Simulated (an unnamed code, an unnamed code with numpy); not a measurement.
# Carriers in Na2S, part 2 of 2

How do electrons and holes move in Na2S? Find the band edges, their curvature and the transport coefficients against doping.

unnamed code; DFT PBEsol, scalar-relativistic, plane waves, PAW; PAW set soft_1.

So far, gap on the ground-state mesh (eV): step 2 (a first look on a coarse mesh) 2.36; step 5 (k-mesh 8×8×8, smearing width 0.01 eV, other band count) 2.36.

The database entry behind the starting cell differs from later determinations by our own check (about 0.15 % long), so it need not match the best structure at ambient conditions.

**6. Boltzmann transport at constant relaxation time**

Boltzmann transport with one relaxation time: doping only moves the chemical potential, and τ drops out of the Seebeck and Hall coefficients.

This step: DFT PBEsol, scalar-relativistic, plane waves, PAW; PAW set soft_1 (unnamed code with numpy post-processing).

This step gave:

```
hole density-of-states mass at 300 K     : 11 m_e, all valleys
electron density-of-states mass at 300 K : 0.278 m_e, all valleys; rough where light
gap used                                 : 2.361 eV
```

Rigid bands, constant relaxation time; rows that the mesh does not resolve are left out; x, y and z agree. Transport, by row, the first 40 of 46 rows:

```
T (K)  doping (cm^-3, + holes)  mu - E_VBM (eV)  S x (uV/K)  sigma/tau x (1/(Ω m s))  kappa_e/tau x (W/(m K s))  S² sigma/tau x (W/(m K² s))  R_H, B along z (cm³/C)  Lorenz number (1e-8 V²/K²)  conductivity mass (m_e)  minority/majority carriers  mean S with tau ~ 1/DOS (uV/K)
  300                 -1.00e21            3.294       -10.4                  5.43e19                    3.97e14                       5.86e9                -0.00624                        2.44                    0.519                    4.20e-56                            -0.5
  300                 -3.00e20            2.848       -21.6                  2.15e19                    1.57e14                      1.00e10                 -0.0209                        2.43                    0.393                    4.40e-48                            -7.9
  300                 -1.00e20            2.614         -42                  8.29e18                    5.87e13                      1.46e10                 -0.0624                        2.36                     0.34                    1.10e-43                           -24.7
  300                 -3.00e19            2.477       -86.2                  2.72e18                    1.79e13                      2.02e10                  -0.208                         2.2                    0.311                    7.40e-41                           -52.8
  300                 -3.00e18            2.363      -240.1                  2.88e17                    1.66e12                      1.66e10                   -2.08                        1.92                    0.293                    6.10e-38                          -193.5
  300                 -1.00e18             2.33      -330.2                  9.67e16                    5.45e11                      1.05e10                   -6.25                        1.88                    0.291                    6.60e-37                          -281.2
  300                 -1.00e17            2.268      -526.5                  9.71e15                    5.41e10                       2.69e9                   -62.4                        1.86                     0.29                    7.10e-35                          -476.3
  300                  1.00e17           0.2359       988.8                  1.07e15                     5.56e9                       1.05e9                    53.5                        1.73                     2.63                    7.20e-35                           951.5
  300                  1.00e18           0.1763       790.4                  1.07e16                    5.56e10                       6.70e9                    5.35                        1.73                     2.63                    7.20e-37                           753.1
  300                  3.00e18           0.1479       695.8                  3.22e16                    1.67e11                      1.56e10                    1.78                        1.73                     2.63                    8.00e-38                           658.4
  300                  1.00e19           0.1167       592.1                  1.07e17                    5.56e11                      3.76e10                   0.535                        1.73                     2.63                    7.20e-39                           554.7
  300                  3.00e19           0.0881       497.5                  3.21e17                    1.67e12                      7.96e10                   0.178                        1.73                     2.63                    7.90e-40                           460.2
  300                  1.00e20           0.0563       394.3                  1.07e18                    5.59e12                      1.66e11                  0.0533                        1.74                     2.63                    6.90e-41                           356.9
  300                  3.00e20           0.0258       301.1                  3.20e18                    1.70e13                      2.90e11                  0.0176                        1.77                     2.65                    7.10e-42                           263.7
  300                  1.00e21          -0.0126         203                  1.05e19                    5.84e13                      4.33e11                 0.00512                        1.85                     2.68                    4.80e-43                           165.3
  600                 -1.00e21            3.289       -22.1                  5.40e19                    7.83e14                      2.63e10                -0.00625                        2.41                    0.521                    5.90e-28                            -1.6
  600                 -3.00e20            2.842       -43.2                  2.13e19                    3.00e14                      3.97e10                 -0.0209                        2.35                    0.396                    1.10e-23                           -17.9
  600                 -1.00e20            2.604       -81.9                  8.15e18                    1.08e14                      5.46e10                 -0.0626                         2.2                    0.346                    3.40e-21                           -49.7
  600                 -3.00e19            2.457      -150.7                  2.63e18                    3.17e13                      5.97e10                  -0.208                        2.01                    0.321                    1.90e-19                          -107.1
  600                 -1.00e19            2.372      -231.7                  9.02e17                    1.03e13                      4.84e10                  -0.626                        1.91                    0.313                    3.00e-18                          -182.3
  600                 -3.00e18            2.299        -330                  2.74e17                    3.07e12                      2.98e10                   -2.09                        1.87                    0.309                    4.10e-17                          -278.2
  600                 -1.00e18            2.239        -423                  9.15e16                    1.02e12                      1.64e10                   -6.26                        1.85                    0.308                    4.00e-16                          -370.4
  600                 -1.00e17            2.118      -620.7                  9.16e15                    1.02e11                       3.53e9                   -62.6                        1.85                    0.307                    4.10e-14                          -567.7
  600                  1.00e17           0.5242        1068                  9.73e14                     8.53e9                       1.11e9                    50.2                        1.46                      2.9                    4.10e-14                            1033
  600                  1.00e18           0.4051         870                  9.73e15                    8.53e10                       7.36e9                    5.02                        1.46                      2.9                    4.10e-16                             835
  600                  3.00e18           0.3483       775.3                  2.92e16                    2.56e11                      1.75e10                    1.67                        1.46                      2.9                    4.50e-17                           740.4
  600                  1.00e19            0.286       671.6                  9.73e16                    8.53e11                      4.39e10                   0.502                        1.46                      2.9                    4.10e-18                           636.6
  600                  3.00e19            0.229       576.9                  2.92e17                    2.56e12                      9.71e10                   0.167                        1.46                      2.9                    4.50e-19                             542
  600                  1.00e20           0.1663       473.4                  9.72e17                    8.53e12                      2.18e11                  0.0502                        1.46                      2.9                    4.00e-20                           438.6
  600                  3.00e20            0.108       379.2                  2.91e18                    2.56e13                      4.18e11                  0.0167                        1.47                     2.91                    4.30e-21                           344.8
  600                  1.00e21           0.0406       277.1                  9.59e18                    8.54e13                      7.36e11                 0.00497                        1.48                     2.94                    3.50e-22                           244.1
  900                 -3.00e20            2.832       -64.3                  2.10e19                    4.26e14                      8.68e10                 -0.0209                        2.26                    0.403                    2.10e-15                           -28.7
  900                 -1.00e20            2.587      -116.3                  7.94e18                    1.48e14                      1.07e11                 -0.0628                        2.08                    0.355                    1.50e-13                           -74.2
  900                 -3.00e19            2.423      -197.3                  2.53e18                    4.40e13                      9.86e10                  -0.209                        1.93                    0.334                    4.10e-12                            -148
  900                 -1.00e19            2.315      -283.9                  8.63e17                    1.45e13                      6.96e10                  -0.628                        1.87                    0.327                    4.90e-11                          -231.3
  900                 -3.00e18            2.213      -384.7                  2.61e17                    4.33e12                      3.86e10                   -2.09                        1.84                    0.324                    6.10e-10                          -330.6
  900                 -1.00e18            2.126      -478.4                  8.72e16                    1.44e12                      2.00e10                   -6.28                        1.84                    0.323                     5.60e-9                            -424
  900                 -1.00e17            1.946      -676.4                  8.73e15                    1.44e11                       3.99e9                   -62.8                        1.83                    0.323                     5.70e-7                          -621.8
  900                  1.00e17           0.8312        1105                  8.82e14                     9.64e9                       1.08e9                    51.6                        1.21                      3.2                     5.70e-7                               -
  900                  1.00e18           0.6526       906.3                  8.82e15                    9.60e10                       7.24e9                    5.16                        1.21                      3.2                     5.70e-9                           886.2
```

Mean of the diagonal. The Seebeck coefficient by p-type doping:

| p-type doping (cm^-3) | 300 K (μV/K) | 600 K (μV/K) | 900 K (μV/K) |
| --- | --- | --- | --- |
| 1.0e17 | 989 | 1068 | 1105 |
| 1.0e18 | 790 | 870 | 906 |
| 3.0e18 | 696 | 775 | 812 |
| 1.0e19 | 592 | 672 | 708 |
| 3.0e19 | 498 | 577 | 613 |
| 1.0e20 | 394 | 473 | 510 |
| 3.0e20 | 301 | 379 | 415 |
| 1.0e21 | 203 | 277 | 312 |

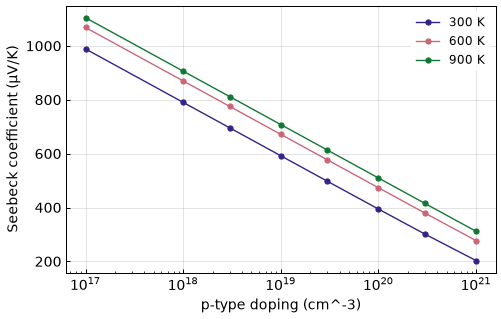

Seebeck coefficient against p-type doping.

The density of states has structure finer than the step of the table below, so its rows give means over 0.25 eV, whole bins alone (the curve runs from -1.5 to 3.86 eV). Peaks (eV: height): -1.340: 6.99, -0.140: 7.73.

Table of density of states by energy, zero at the valence-band maximum; means over each step:

```csv
energy (eV),density of states (states/eV/cell)
-1.25,4.45
-1.00,1.53
-0.75,2.35
-0.50,4.58
-0.25,6.88
0.00,1.98
0.25,0
0.50,0
0.75,0
1.00,0
1.25,0
1.50,0
1.75,0
2.00,0
2.25,4.7e-4
2.50,0.0293
2.75,0.0617
3.00,0.0985
3.25,0.141
3.50,0.197
```

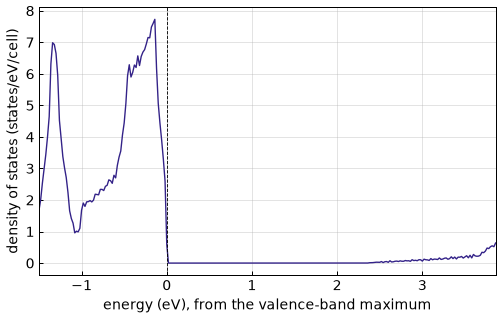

Density of states against energy.

Settings: bands on 12×12×12 points, 491 star functions (5 a point), sums on 77×77×77; no shift of the gap.

The thermal density-of-states mass of electrons, 0.28 mₑ, agrees with 0.28 mₑ from the curvature and the valley count.

**7. What came out**

| Property | Result |
| --- | --- |
| gap | 2.361 eV, direct |
| valence-band maximum | Γ |
| conduction-band minimum | Γ |
| electron masses (mₑ) | 0.279, 0.279, 0.279 |
| hole masses along [100], from the top branch down (mₑ) | 2.7, 2.7, 0.407 |
| hole masses along [111], from the top branch down (mₑ) | 7.42, 7.42, 0.341 |
| Seebeck coefficient at 300 K, p-type 1e19 cm⁻³ (x, y, z) | 592, 592, 592 µV/K |

Na2S has a direct gap of 2.36 eV at this level, from Γ to Γ, with conductivity masses of 0.28 mₑ (from the curvature) for electrons and 2.6 mₑ (thermal average) for holes. The conduction valley is nearly isotropic. The valence top is 3-fold degenerate, so holes have several branches whose masses depend on direction. At 1e20 cm⁻³ and 300 K the power factor over τ is larger for holes, by a factor of 11; equal relaxation times are assumed, which favours heavy bands. Between 1e17 and 1e18 cm⁻³ the Seebeck coefficient of holes falls by 198 µV/K, the (k/e) ln 10 = 198 µV/K a decade of a non-degenerate gas. Semilocal functionals usually give gaps that are too small, and light masses that are too light along with them. Without spin–orbit coupling the valence top is threefold; the coupling would split off one band and change the heavy-hole masses. The PAW files were made for PBE, whichever functional acts on the valence electrons.

Measured cost of this study's runs, whether or not they are used above (unnamed code, PBEsol, Na2S, 3 atoms, cutoff 420 eV), all on 4 threads of Arm Neoverse V1, shared host:

| run | k-mesh | dense mesh | wall time |
| --- | --- | --- | --- |
| SCF | 6×6×6 | – | 1.5 s |
| SCF | 8×8×8 | – | 0.89 s |
| SCF, dense-mesh levels and bands, from a saved state | 8×8×8 | 12×12×12 | 1.9 s |
| SCF and states at listed k-points, from a saved state | 8×8×8 | – | 1.9 s |

Each time is that of one step. Some steps read the files of earlier runs, which need not all be listed here.

[Launcher and loader lines and one remark on files are left out of these logs.]

[Logs are printed without paths, hosts, clocks, repeated set-up lines and the standing remarks that a program may print on its own settings, such as how far it seeks lower states.]

[Hosts, paths, dates, database ids (printed as entryN), source tags and the programs' standing remarks are cut or masked in the printed files.]
